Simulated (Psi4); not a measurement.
**C2H4O (acetaldehyde): TPSSh/def2-SVPD**

What is the vertical electron affinity of C2H4O (acetaldehyde) at TPSSh/def2-SVPD? 

The calculation is run with Psi4 1.11.

**What was measured.**

From NIST CCCBDB, for the gas: dipole moment 2.69 D.

How close the calculation comes is told below.

## 1. The structure to begin with

C2H4O has 7 atoms, charge 0, and is taken as a singlet. SMILES: `CC=O`. The shape is that of a PBE0-D4/def2-TZVP optimisation.

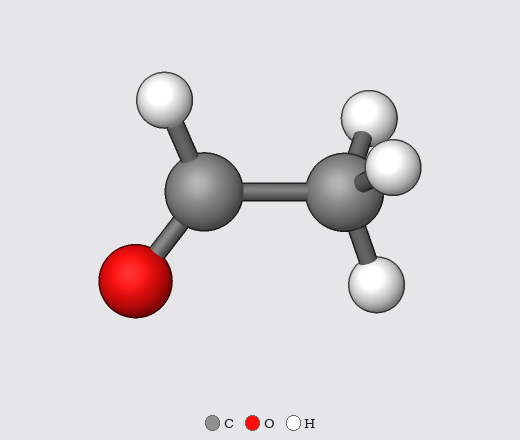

The structure, seen from a chosen angle (carbon grey, oxygen red, hydrogen white).

## 2. Energy and gradient at TPSSh/def2-SVPD

Input file c2h4o.py:

```python
import psi4

psi4.set_memory('2200 MB')
psi4.set_num_threads(1)
psi4.set_output_file('output.dat', False)

geom = psi4.geometry("""
0 1
C     -0.94461740     0.60278484    -0.48411004
C      1.26226146    -0.79967540     0.58180888
O      2.94653656    -1.68743094    -0.64955556
H     -2.69652580    -0.34224830     0.07866930
H     -0.82403397     0.71461883    -2.53548334
H     -1.01168378     2.50201629     0.33279967
H      1.26806292    -0.99006531     2.67590888
units bohr
symmetry c1
""")

psi4.set_options({
    'puream': True,
    'e_convergence': 1e-09,
    'd_convergence': 1e-08,
    'scf_type': 'pk',
    'dft_radial_points': 99,
    'dft_spherical_points': 590,
})

energy_value, wavefunction = psi4.gradient('tpssh/def2-SVPD', return_wfn=True)
psi4.oeprop(wavefunction, 'WIBERG_LOWDIN_INDICES', 'MAYER_INDICES', 'QUADRUPOLE')
print('gradient / Eh bohr^-1')
print(energy_value.np.round(6))
print(f'energy = {wavefunction.energy():.10f} Eh')
```

Started as:

```console
python c2h4o.py
```

output.dat:

```text
[...]
  Running in c1 symmetry.
[...]
  Nuclear repulsion =   69.998184096392080
[...]
  Multiplicity = 1
[...]
  Nalpha       = 12
  Nbeta        = 12
[...]
    Number of basis functions: 95
[...]
   @RKS iter   1:  -153.48840908874701   -2.39288e-01   7.55009e-03 DIIS/ADIIS
[...]
   @RKS iter  11:  -153.73369039393549   -1.05160e-12   1.49748e-09 DIIS
[...]
    Orbital Energies [Eh]
    ---------------------
    Doubly Occupied:
       1A    -19.072323     2A    -10.221258     3A    -10.143289
       4A     -1.023378     5A     -0.735667     6A     -0.563036
       7A     -0.466864     8A     -0.437007     9A     -0.423978
      10A     -0.388303    11A     -0.359808    12A     -0.246267
[...]
  @RKS Final Energy:  -153.73369039393549
   => Energetics <=
    Nuclear Repulsion Energy =             69.9981840963920803
    One-Electron Energy =                -346.3476154422232867
    Two-Electron Energy =                 141.5049840969090837
    DFT Exchange-Correlation Energy =     -18.8892431450133884
    Empirical Dispersion Energy =           0.0000000000000000
    VV10 Nonlocal Energy =                  0.0000000000000000
    Total Energy =                       -153.7336903939354897
[...]
  -Total Gradient:
     Atom            X                  Y                   Z
    ------   -----------------  -----------------  -----------------
       1        0.000607365985    -0.000455012489     0.001122617512
       2        0.009677201158    -0.005003842075    -0.008161224893
       3       -0.014620040150     0.007736120455     0.010355652049
       4        0.004361132451     0.002224325740    -0.001434617113
       5       -0.000135848973    -0.000353306263     0.004848396774
       6        0.000282888166    -0.004669178578    -0.002050494831
       7       -0.000171240020     0.000519825060    -0.004678039795
[...]
 Multipole Moments:
 ------------------------------------------------------------------------------------
     Multipole            Electronic (a.u.)      Nuclear  (a.u.)        Total (a.u.)
 ------------------------------------------------------------------------------------
 L = 1.  Multiply by 2.5417464519 to convert [e a0] to [Debye]
 Dipole X            :          2.8573505           -3.7623327           -0.9049822
 Dipole Y            :         -1.6713578            2.1694872            0.4981294
 Dipole Z            :         -0.2379928            0.6630046            0.4250118
 Magnitude           :                                                    1.1170321
 L = 2.  Multiply by 1.3450342976 to convert [e a0^2] to [Debye ang]
 Quadrupole XX       :        -89.8365441           74.9809624          -14.8555817
 Quadrupole XY       :         42.0516797          -41.1980329            0.8536468
[...]
```

Standard output:

```text
gradient / Eh bohr^-1
[[ 0.000607 -0.000455  0.001123]
 [ 0.009677 -0.005004 -0.008161]
 [-0.01462   0.007736  0.010356]
 [ 0.004361  0.002224 -0.001435]
 [-0.000136 -0.000353  0.004848]
 [ 0.000283 -0.004669 -0.00205 ]
 [-0.000171  0.00052  -0.004678]]
energy = -153.7336903939 Eh
```

It took 32 s on 1 thread of Intel Xeon 6975P-C (Granite Rapids), shared host; peak memory 1.2 GiB.

## 3. The doublet anion at the same level

Input file job.dat:

```
memory 2200 mb

molecule m {
  -1 2
  C     -0.499870     0.318980    -0.256180
  C      0.667960    -0.423170     0.307880
  O      1.559240    -0.892950    -0.343730
  H     -1.426940    -0.181110     0.041630
  H     -0.436060     0.378160    -1.341720
  H     -0.535360     1.324010     0.176110
  H      0.671030    -0.523920     1.416030
  symmetry c1
}

set reference uks
set puream true
set e_convergence 1e-09
set d_convergence 1e-08
set scf_type pk
set dft_radial_points 99
set dft_spherical_points 590
set maxiter 100

result, w = gradient("tpssh/def2-SVPD", return_wfn=True)
oeprop(w, "DIPOLE", "MULLIKEN_CHARGES", "QUADRUPOLE")
print_variables()
```

Started as:

```console
psi4 -n 1 job.dat job.out
```

job.out:

```text
[...]
  Running in c1 symmetry.
[...]
  Nuclear repulsion =   69.998184062907569
[...]
  Multiplicity = 2
[...]
  Nalpha       = 13
  Nbeta        = 12
[...]
    Number of basis functions: 95
[...]
   @UKS iter   1:  -153.19688247243192    5.22394e-02   9.91860e-03 ADIIS/DIIS
[...]
   @UKS iter  17:  -153.67382645860792    3.46091e-10   6.06913e-09 DIIS
[...]
   @S^2 Observed:                7.543930688E-01
[...]
  @UKS Final Energy:  -153.67382645860792
   => Energetics <=
    Nuclear Repulsion Energy =             69.9981840629075691
    One-Electron Energy =                -352.7636316007684627
    Two-Electron Energy =                 148.2462913759105732
    DFT Exchange-Correlation Energy =     -19.1546702966576099
    Empirical Dispersion Energy =           0.0000000000000000
    VV10 Nonlocal Energy =                  0.0000000000000000
    Total Energy =                       -153.6738264586079197
[...]
  -Total Gradient:
     Atom            X                  Y                   Z
    ------   -----------------  -----------------  -----------------
       1       -0.005372073285     0.004260196827    -0.011964525390
       2        0.090481473497    -0.046839471443    -0.075631579063
       3       -0.115790681216     0.060685116028     0.088516506267
       4        0.018669762004     0.002032923333     0.002508774214
       5        0.000237263732    -0.000889807435     0.008375812869
       6        0.007061365756    -0.017576352122     0.000754157411
       7        0.004714355918    -0.001673685102    -0.012556774404
[...]
 Multipole Moments:
 ------------------------------------------------------------------------------------
     Multipole            Electronic (a.u.)      Nuclear  (a.u.)        Total (a.u.)
 ------------------------------------------------------------------------------------
 L = 1.  Multiply by 2.5417464519 to convert [e a0] to [Debye]
 Dipole X            :          3.0351398           -3.7623327           -0.7271929
 Dipole Y            :         -1.7367327            2.1694872            0.4327545
 Dipole Z            :         -0.6857411            0.6630046           -0.0227364
 Magnitude           :                                                    0.8465241
 L = 2.  Multiply by 1.3450342976 to convert [e a0^2] to [Debye ang]
 Quadrupole XX       :        -97.1114823           74.9809625          -22.1305198
 Quadrupole XY       :         43.8234920          -41.1980330            2.6254589
[...]
  Mulliken Charges: (a.u.)
   Center  Symbol    Alpha    Beta     Spin     Total
       1     C     2.81501  2.93224 -0.11723  0.25275
       2     C     3.52041  2.78918  0.73123 -0.30959
       3     O     4.41147  4.16590  0.24558 -0.57737
       4     H     0.55648  0.48129  0.07519 -0.03776
       5     H     0.51905  0.52043 -0.00137 -0.03948
       6     H     0.55649  0.48129  0.07520 -0.03778
       7     H     0.62109  0.62968 -0.00859 -0.25077
   Total alpha = 13.00000, Total beta = 12.00000, Total charge = -1.00000
  Variable Map:
[...]
```

Wall time 70 s (1 thread of Intel Xeon 6975P-C (Granite Rapids), shared host); peak memory 1.2 GiB.

## 4. Summary of results

Level: TPSSh/def2-SVPD.

```
                                         quantity          value
                      singlet C2H4O: total energy  -153.73369 Eh
                     singlet C2H4O: dipole moment         2.84 D
                       singlet C2H4O: HOMO energy       -6.70 eV
                       singlet C2H4O: LUMO energy       -1.32 eV
                     singlet C2H4O: HOMO–LUMO gap        5.38 eV
          singlet C2H4O: largest force on an atom     1.003 eV/Å
                      doublet anion: total energy  -153.67383 Eh
doublet anion: HOMO energy (highest over α and β)        4.49 eV
 doublet anion: LUMO energy (lowest over α and β)        5.05 eV
                              doublet anion: ⟨S²⟩          0.754
          doublet anion: largest force on an atom     8.118 eV/Å
vertical electron affinity (to the doublet anion)      -1.629 eV
```

The anion lies 1.63 eV (38 kcal/mol) above the neutral: the electron isn't bound at this level, and such a value depends on the basis. The largest force (singlet C2H4O) is 1.00 eV/Å: the shape isn't a stationary point for this species at this level. At TPSSh/def2-SVPD: The measured dipole moment is 2.69 D (NIST CCCBDB); the computed value is 0.15 D (6 %) too high. The HOMO (doublet anion) lies at positive energy, 4.49 eV; only total energies tell whether the electron is bound.
